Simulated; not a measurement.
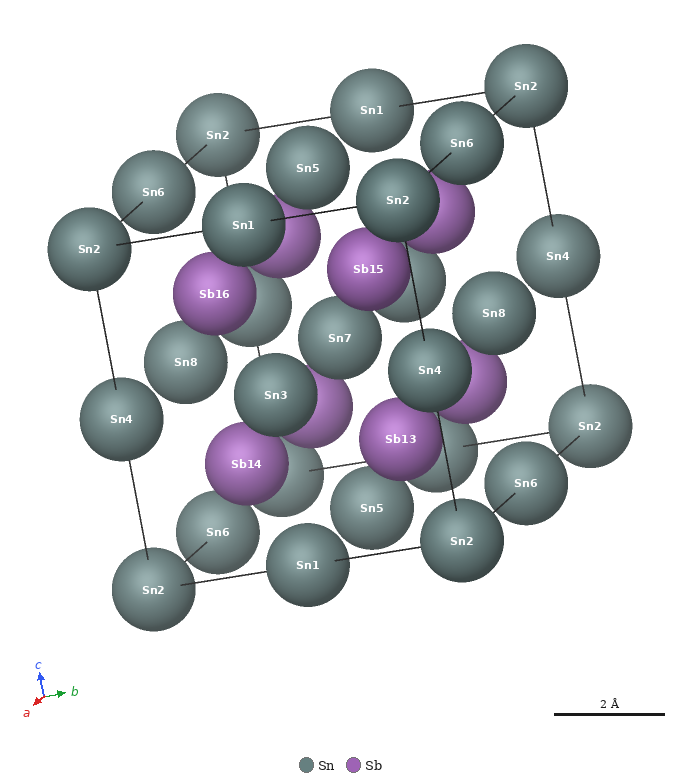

Figure 1. The input geometry (spheres-only view of the cell of the calculation, seen slightly off an axis; atoms are numbered from 1 in the order of the input).

**Single-point calculation of SnSb**

The run: single-point calculation of SnSb (Fm-3m, 16 atoms in the cell). Method and program: DFT PBEsol, scalar-relativistic, plane waves, PAW, no spin polarisation.

The structure derives from an entry of the Crystallography Open Database. It belongs to a series of runs on one base structure; here: the perfect cell under the smearing of 1800 K. Figures and captions count atoms from 1; the log counts them from 0 in places.

### Input file
```yaml
crystal:
  lattice:
    - [-6.13, 0.0, 6.13]
    - [-6.13, -6.13, 0.0]
    - [0.0, -6.13, 6.13]
  atoms:
    - { symbol: Sn, position: [0.0, 0.5, 0.0] }
    - { symbol: Sn, position: [0.0, 0.0, 0.0] }
    - { symbol: Sn, position: [0.0, 0.5, 0.5] }
    - { symbol: Sn, position: [0.0, 0.0, 0.5] }
    - { symbol: Sn, position: [0.5, 0.5, 0.0] }
    - { symbol: Sn, position: [0.5, 0.0, 0.0] }
    - { symbol: Sn, position: [0.5, 0.5, 0.5] }
    - { symbol: Sn, position: [0.5, 0.0, 0.5] }
    - { symbol: Sb, position: [0.25, 0.75, 0.25] }
    - { symbol: Sb, position: [0.25, 0.25, 0.25] }
    - { symbol: Sb, position: [0.25, 0.75, 0.75] }
    - { symbol: Sb, position: [0.25, 0.25, 0.75] }
    - { symbol: Sb, position: [0.75, 0.75, 0.25] }
    - { symbol: Sb, position: [0.75, 0.25, 0.25] }
    - { symbol: Sb, position: [0.75, 0.75, 0.75] }
    - { symbol: Sb, position: [0.75, 0.25, 0.75] }
basis:
  ecutwfc: 420
kpoints:
  mp_grid: { grid: [2, 2, 2], shift: [0.5, 0.5, 0.5] }
hamiltonian:
  xc: pbesol
scf:
  occupations: { method: fermi_dirac, width: 0.1551 }
output:
  forces: true
  stress: true
  eigenvalues: true
```

Launch command:
```bash
dft run input.yaml --threads 4 --pin off --max-ram 5120MiB --backend cpu --events-out ev --progress --plain --runs-dir out
```

### The program's output
```
Warning: crystal.symmetry: narrowed to the stabiliser of the k-point mesh — unitary ops 384 → 96; excluded 288 operations that carry a point of the 2×2×2 mesh (shift [0.5, 0.5, 0.5]) off the mesh (the run samples exactly the mesh kpoints.mp_grid names, as under crystal.symmetry.detect: false, and its converged state has the mesh's symmetry, not the crystal's; ε∞, the Born charges and the force constants of a linear response (`dielectric:` by the response, `phonons.method: dfpt`) are averaged over those of the crystal's operations that the state keeps within a tolerance, where `mesh_tensors`, `unaveraged_element` or `gamma_mean_max_change_ev_ang2` stands beside them; a row that `dielectric.field_direction` solves alone is averaged likewise, with nothing beside; a Γ-centred mesh of equal divisions is mapped onto itself by every operation and keeps the whole group, as does a half-shifted one under kpoints.further_shifts: images)
band count auto-derived: 144 (N_el = 232.0; filled up to band 116; 140 by the electrons, moments and atoms)
Engine: dft, x86_64-unknown-linux-gnu
Pseudopotentials: kind: paw
Pseudopotential: Sn, paw, valence charge 14, recommended cutoff 420 eV (normal), Sn.paw
Pseudopotential: Sb, paw, valence charge 15, recommended cutoff 420 eV (normal), Sb.paw
Functional definition: PBEsol
  exchange = pbesol_x
  correlation = pbesol_c
Crystal: 16 atoms, lattice volume = 460.693 Å³
Basis set: ecut = 420 eV, 9089 PW (Γ), exchange–correlation on 120×120×120 points (8 copies of the dense FFT grid, shifted against one another)
Bands: 144, of which v1, the nominal top of the filled ones, is band 116 counted from 1 (115 counted from 0)
Symmetry: 96 space group operations
k-points: 2 of 8
Non-local potential: Sn, projectors of the file, l = 0: 2, l = 1: 2, l = 2: 2, l = 3: 2
Non-local potential: Sb, projectors of the file, l = 0: 2, l = 1: 2, l = 2: 2, l = 3: 2
PAW form: soft (Blöchl's): semilocal exchange-correlation on the pseudo side does not see the compensation charge
PAW frozen core: Sn, regenerated for the run's functional, and the local potential with it (the file was generated under x = pbe(κ = 0.804, μ = 0.2195149727645171), c = pbe(β = 0.06672455060314922))
PAW frozen core: Sb, regenerated for the run's functional, and the local potential with it (the file was generated under x = pbe(κ = 0.804, μ = 0.2195149727645171), c = pbe(β = 0.06672455060314922))
PAW one-centre angular grid: Sn, 590 points (default); XC on 64 Gauss nodes
PAW one-centre angular grid: Sb, 590 points (default); XC on 64 Gauss nodes
Initial density: superposition of atomic densities (neutral atoms: chi_scale 0, normalization atom), corrected by the library's trained network
Initial wavefunctions: pseudopotential atomic-orbital guess
Functional: x = pbesol(κ = 0.804, μ = 0.12345679012345678), c = pbesol(β = 0.046)
SCF iter   1: F=—  HF=-98863.330960 eV  |F-HF|=—  |Δ(HF+E_count)|=         —  Δρ=2.73e-3  dr2=3.47e-2  ethr=1.77e-3  ⟨swp⟩=6.5  Hψ=1145  notcnv=0  defer=3
preconditioner: auto → Kerker (q_TF=auto, 2.434 Å⁻¹)  [metal: Δε(μ)=0.271 eV  Ē_g=16.769 eV  σ=0.155 eV  W_gap=0.38  n_scr=112 (ndim 8)  ℏωp=21.3 eV  f_vac=0.000  D(μ)=11.25/eV (n_scr^D=64)]
SCF iter   2: F=—  HF=-98863.306499 eV  |F-HF|=—  |Δ(HF+E_count)|=   2.45e-2  Δρ=2.03e-3  dr2=1.82e-2  ethr=1.50e-5  ⟨swp⟩=2.5  Hψ=513  notcnv=0  defer=3
SCF iter   3: F=—  HF=-98863.304239 eV  |F-HF|=—  |Δ(HF+E_count)|=   2.26e-3  Δρ=1.19e-3  dr2=3.50e-3  ethr=7.85e-6  ⟨swp⟩=2.0  Hψ=522  notcnv=0  defer=3
SCF iter   4: F=—  HF=-98863.302507 eV  |F-HF|=—  |Δ(HF+E_count)|=   1.73e-3  Δρ=7.36e-4  dr2=1.37e-3  ethr=1.51e-6  ⟨swp⟩=2.0  Hψ=519  notcnv=0  defer=3
SCF iter   5: F=—  HF=-98863.301708 eV  |F-HF|=—  |Δ(HF+E_count)|=   7.98e-4  Δρ=1.43e-4  dr2=1.09e-4  ethr=5.89e-7  ⟨swp⟩=2.0  Hψ=520  notcnv=0  defer=3
SCF iter   6: F=—  HF=-98863.301269 eV  |F-HF|=—  |Δ(HF+E_count)|=   4.39e-4  Δρ=8.08e-5  dr2=2.53e-5  ethr=4.71e-8  ⟨swp⟩=2.0  Hψ=356  notcnv=0  defer=3
SCF iter   7: F=—  HF=-98863.301413 eV  |F-HF|=—  |Δ(HF+E_count)|=   1.44e-4  Δρ=5.14e-5  dr2=7.57e-6  ethr=1.09e-8  ⟨swp⟩=2.0  Hψ=391  notcnv=0  defer=3
SCF iter   8: F=—  HF=-98863.301409 eV  |F-HF|=—  |Δ(HF+E_count)|=   3.93e-6  Δρ=1.94e-5  dr2=1.02e-6  ethr=3.26e-9  ⟨swp⟩=2.5  Hψ=476  notcnv=0  defer=3
SCF iter   9: F=-98863.301408 eV  HF=-98863.301408 eV  |F-HF|=3.27e-8  |Δ(HF+E_count)|=   6.33e-7  Δρ=3.10e-6  dr2=2.73e-8  ethr=4.31e-11  ⟨swp⟩=10.0  Hψ=1408  notcnv=0
SCF 1 converged in 9 iterations: F = -98863.301408 eV  dr2 = 2.73e-8
  greatest PAW one-centre occupation: 0.996 electrons in one spin orbital (limit 2), on the Sb atom at site 15 (counted from 0), in its partial waves of l = 2
```

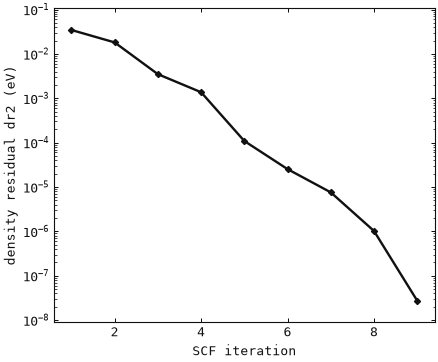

Figure 2. Convergence of the self-consistent field: density residual dr2 against the SCF iteration. The residual falls at every step.

```
SCF converged after 9 iterations
Free energy (F): -98863.301408 eV
Harris-Foulkes:  -98863.301408 eV  (|F-HF|=3.27e-8)
Internal energy: -98862.437220 eV  (E = F + TS)
E sigma→0 (E₀):  -98862.869314 eV
Entropy (-TS):   -0.864188 eV (-54.012 meV/atom)
Fermi energy:    9.891604 eV
--- Per-component energies (eV) ---
  E_band       = -2048.756388
  E_kinetic    = 3155.586174
  E_local      = -19671.090662  (includes V_loc(G=0)·N_el)
  E_nonlocal   = 2669.679079
  E_hartree    = 10067.524624
  E_xc         = -4135.225928
  E_vxc        = -1549.877303  (∫ρ·V_xc dr)
  E_paw        = -68516.567876  (= ΣΔE_a)
  E_vpaw       = -6788.133634  (= ΣTr[D̂ρ^β])
  E_aug_tail   = -0.000016  (compensation charges beyond the density's cutoff)
  E_ewald      = -22437.276188
  E_core_change = 4.933574  (= ΣΔE_core)
  E_smearing   = -0.864188  (= −TS)
  E_closure    = 0.000000  (closes the sum)
  Σ components = -98863.301408   (vs F -98863.301408, Δ=0.00e0)
--- Forces (eV/Å), atoms counted from 1 ---
  atom   1  Sn     0.00000000    -0.00000000     0.00000000
  atom   2  Sn    -0.00000000     0.00000000     0.00000000
  atom   3  Sn     0.00000000     0.00000000     0.00000000
  atom   4  Sn    -0.00000000     0.00000000     0.00000000
  atom   5  Sn    -0.00000000     0.00000000    -0.00000000
  atom   6  Sn    -0.00000000     0.00000000    -0.00000000
  atom   7  Sn     0.00000000     0.00000000     0.00000000
  atom   8  Sn     0.00000000     0.00000000    -0.00000000
  atom   9  Sb     0.00000000    -0.00000000    -0.00000000
  atom  10  Sb     0.00000000     0.00000000    -0.00000000
  atom  11  Sb     0.00000000    -0.00000000     0.00000000
  atom  12  Sb     0.00000000    -0.00000000     0.00000000
  atom  13  Sb     0.00000000     0.00000000    -0.00000000
  atom  14  Sb    -0.00000000     0.00000000    -0.00000000
  atom  15  Sb     0.00000000     0.00000000     0.00000000
  atom  16  Sb    -0.00000000     0.00000000     0.00000000
  max |Σ_I F_I| component: 9.91e-26 eV/Å
--- Stress (GPa, compression-positive) ---
       -0.567787      -1.295650       1.295650
       -1.295650      -0.567787       1.295650
        1.295650       1.295650      -0.567787
  P = ⅓ Tr σ = -0.5678 GPa (-5.678 kbar)
--- Band table (eV) ---
  k-point 0: bands = ["-18.8210", "-18.8210", "-18.8210", "-18.8198", "-18.8198", "-18.8185", "-18.8185", "-18.8185", "-18.8184", "-18.8184", "-18.8184", "-18.8177", "-18.8177", "-18.8177", "-18.8177", "-18.8177", "-18.8099", "-18.8088", "-18.8088", "-18.8088", "-18.8087", "-18.8067", "-18.8067", "-18.8067", "-18.8046", "-18.8046", "-18.8035", "-18.8035", "-18.8035", "-18.8025", "-18.8025", "-18.8021", "-18.8021", "-18.8021", "-18.8005", "-18.8005", "-18.8005", "-18.7994", "-18.7994", "-18.7994", "-11.4286", "-11.4286", "-11.4286", "-11.4173", "-11.4173", "-11.4173", "-11.4133", "-11.4133", "-11.4122", "-11.4122", "-11.4122", "-11.4037", "-11.4037", "-11.3983", "-11.3983", "-11.3983", "-11.3943", "-11.3943", "-11.3943", "-11.3894", "-11.3894", "-11.3894", "-11.3889", "-11.3889", "-11.3889", "-11.3888", "-11.3832", "-11.3832", "-11.3821", "-11.3821", "-11.3821", "-11.3812", "-11.3812", "-11.3812", "-11.3768", "-11.3768", "-11.3768", "-11.3768", "-11.3768", "-11.3768", "-1.6471", "-0.3121", "0.3715", "0.3715", "0.3715", "0.6414", "0.6414", "0.6414", "2.1441", "2.1441", "2.1441", "2.8310", "3.8024", "3.8024", "3.8024", "5.2900", "5.2900", "5.2900", "6.2947", "7.2348", "7.2348", "7.2348", "7.5189", "7.5189", "7.5189", "8.2522", "8.2522", "8.2522", "8.8177", "8.8177", "8.8177", "9.1599", "9.1599", "9.5190", "9.5190", "9.6322", "9.6322", "9.6322", "9.9300", "10.9109", "11.3422", "11.3422", "11.9570", "12.0632", "12.0632", "12.0632", "12.4887", "12.4887", "12.4887", "12.9790", "12.9790", "12.9790", "13.3710", "13.3710", "13.3710", "13.6793", "13.6793", "13.8490", "15.1569", "15.6873", "15.6873", "15.7559", "15.7559", "15.7559"]
  k-point 1: bands = ["-18.8204", "-18.8204", "-18.8197", "-18.8197", "-18.8196", "-18.8195", "-18.8193", "-18.8191", "-18.8189", "-18.8186", "-18.8181", "-18.8179", "-18.8179", "-18.8174", "-18.8174", "-18.8172", "-18.8090", "-18.8088", "-18.8081", "-18.8077", "-18.8074", "-18.8074", "-18.8072", "-18.8072", "-18.8044", "-18.8033", "-18.8030", "-18.8027", "-18.8026", "-18.8026", "-18.8026", "-18.8026", "-18.8025", "-18.8025", "-18.8013", "-18.8013", "-18.8010", "-18.8010", "-18.8001", "-18.8001", "-11.4231", "-11.4231", "-11.4228", "-11.4190", "-11.4190", "-11.4187", "-11.4127", "-11.4125", "-11.4106", "-11.4087", "-11.4079", "-11.4079", "-11.4056", "-11.4056", "-11.4024", "-11.4003", "-11.3929", "-11.3913", "-11.3895", "-11.3895", "-11.3891", "-11.3891", "-11.3891", "-11.3868", "-11.3858", "-11.3857", "-11.3856", "-11.3836", "-11.3833", "-11.3833", "-11.3831", "-11.3823", "-11.3823", "-11.3808", "-11.3805", "-11.3803", "-11.3802", "-11.3802", "-11.3766", "-11.3766", "-1.1851", "-0.7351", "-0.3163", "0.0891", "0.0891", "0.6956", "0.8942", "0.8942", "2.4359", "2.8707", "2.8707", "3.0510", "3.0510", "3.8916", "4.1284", "5.0398", "5.7206", "5.7206", "6.1675", "6.5332", "6.5332", "6.9640", "6.9640", "7.4038", "7.6782", "7.7604", "7.8838", "7.8838", "8.0349", "8.3878", "8.4431", "8.6810", "9.1290", "9.6657", "9.6657", "9.9896", "10.0968", "10.0968", "10.4615", "11.1852", "11.1945", "11.6435", "11.8820", "11.8820", "12.1043", "12.7765", "12.7765", "12.8651", "13.4003", "13.6384", "14.1004", "14.1068", "14.1471", "14.1471", "14.4480", "14.5761", "14.6753", "14.6753", "14.9179", "14.9249", "15.0608", "15.0608", "15.3475", "15.6617"]
```

### Results in brief

| quantity | value |
| --- | --- |
| outcome | converged |
| space group (tolerance 0.01 Å) | Fm-3m (225) |
| electrons treated | 232 |
| free energy | −98863.3014 eV |
| Fermi energy | 9.892 eV |
| gap on the k-point mesh | none (metallic) |
| pressure | −0.57 GPa |
| largest force (length of the vector) | under 0.001 eV/Å |
| hardware | 4 threads of an x86-64 CPU, shared host |
| wall time | 2.1 s (CPU time 7.2 s) |
| peak memory | 1.1 GiB |

The program warns: the k-point mesh lowers the symmetry that the run can use.
